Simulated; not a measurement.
**SiHO (doublet): trial inputs and their diagnosis at a displaced geometry (v2)**

2 inputs are run for SiHO (doublet) as typed; the log has to tell whether the result can be used and what must change.

Computed with an electronic-structure code, Gaussian basis. Level: the settings change from run to run.

30 further runs of the same task are left out: 9 for a known fault of the program, 6 that didn't finish, 15 set aside as unsound or not needed.

### Step 1. What is computed

The geometry is a PBE0/def2-TZVP stationary point (not a proven minimum) with its atoms shifted at random (size 0.100 Å).

3 atoms, charge 0, spin multiplicity 2.

Atoms are counted from 1 here; the program's logs count them from 0.

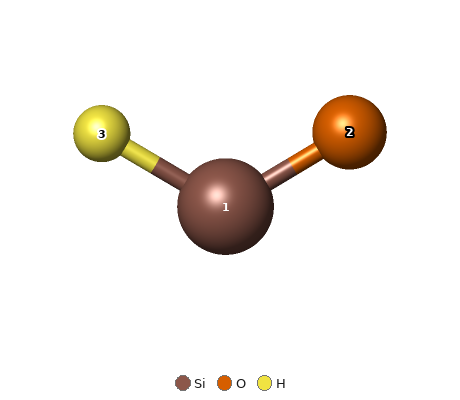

The structure; silicon brown, oxygen orange, hydrogen yellow; atoms are numbered from 1 in the order of the file.

### Step 2. Try 1

Contents of in.yaml:

```yaml
crystal:
  periodic: [false, false, false]
  atoms:
    - {symbol: Si, position_ang: [0.060472, -0.104023, 0.510576]}
    - {symbol: O, position_ang: [-0.104402, 0.113609, -0.986361]}
    - {symbol: H, position_ang: [-0.027782, 1.095162, 1.430036]}
basis:
  gaussian: {orbitals: def2-SVPD}
magnetization: {spin_polarized: false, initial_magnetization: 1}
correlation: {active_space: {window: {electrons: 3, orbitals: 3}, states: [{multiplicity: 2, irrep: E1u, weights: [1]}]}}
```

The run is started by

```
> dft run in.yaml --threads 1 --pin off --events-out ev --progress --plain --max-ram 2393MiB
```

The log of the run:

```text
Functional definition: HF
  name "HF"
  cite "Fock, Z. Phys. 61, 126 (1930) doi:10.1007/BF01340294"
  parent pbe
  exchange = exact_x
  correlation = 0
the irreps are read with x along [0.087, 0.012, 0.996], y along [0.141, -0.990, 0.000] and z along [0.986, 0.140, -0.088] of the geometry given
820 factors; integrals over basis functions are off by at most 2.0e-7 eV
mean field evaluation 1: about -9904.6616 eV, gradient 4.5e1 eV
mean field evaluation 2: about -9904.6662 eV, gradient 4.5e1 eV
mean field evaluation 4: about -9909.3753 eV, gradient 5.9e0 eV
mean field evaluation 8: about -9909.5571 eV, gradient 8.2e-1 eV
mean field evaluation 16: about -9909.5721 eV, gradient 1.2e-5 eV
mean field evaluation 32: about -9907.2481 eV, gradient 1.7e-1 eV
mean field evaluation 64: about -9907.2481 eV, gradient 3.9e-1 eV
mean field -9909.57207171 eV, -364.1700566861 hartree, gradient 1.0e-6 eV, S^2 0.750000; 6 other end points of the search recorded, 0 dependent functions left out
reference -9909.57207171 eV, -364.1700566861 hartree; 12, 11 occupied and 43, 44 virtual orbitals, 820 factors
Error: the irrep E1u is not accepted for these orbitals, which take A', A'', or 1 to 2
```

Run time: 0.81 s. Hardware: 1 thread of Intel Xeon 6975P-C, shared host.

What is wrong: The run stopped with an error. The symmetry label isn't in the molecule's group. Cure: name an irrep that the log lists.

### Step 3. Try 2

Contents of in.yaml:

```yaml
crystal:
  periodic: [false, false, false]
  atoms:
    - {symbol: Si, position_ang: [0.060472, -0.104023, 0.510576]}
    - {symbol: O, position_ang: [-0.104402, 0.113609, -0.986361]}
    - {symbol: H, position_ang: [-0.027782, 1.095162, 1.430036]}
basis:
  gaussian: {orbitals: "6-31G*", fitting: {mean_field: def2-universal-jkfit}}
magnetization: {spin_polarized: false, initial_magnetization: 1}
correlation: {method: sc_nevpt2, electrons: outside_noble_gas, active_space: {window: {electrons: 3, orbitals: 3}, states: [{multiplicity: 2, weights: [1, 1]}], root: 2}}
```

Same command.

The log of the run:

```text
Error: the active space averages no state 2, counted from zero
```

It took 0.03 s on 1 thread of Intel Xeon 6975P-C, shared host.

What is wrong: The run was refused. The root asked for lies beyond the states averaged. To mend it, average more states or name a lower root.

### Step 4. How the runs ended

| try | level | ended | cause | time |
| --- | --- | --- | --- | --- |
| 1 | CASSCF(3,3)/def2-SVPD | stopped by an error | the symmetry label isn't in the molecule's group | 0.81 s |
| 2 | NEVPT2(3,3)/6-31G* | refused | the root asked for lies beyond the states averaged | 0.03 s |

1 stopped by an error, 1 refused.
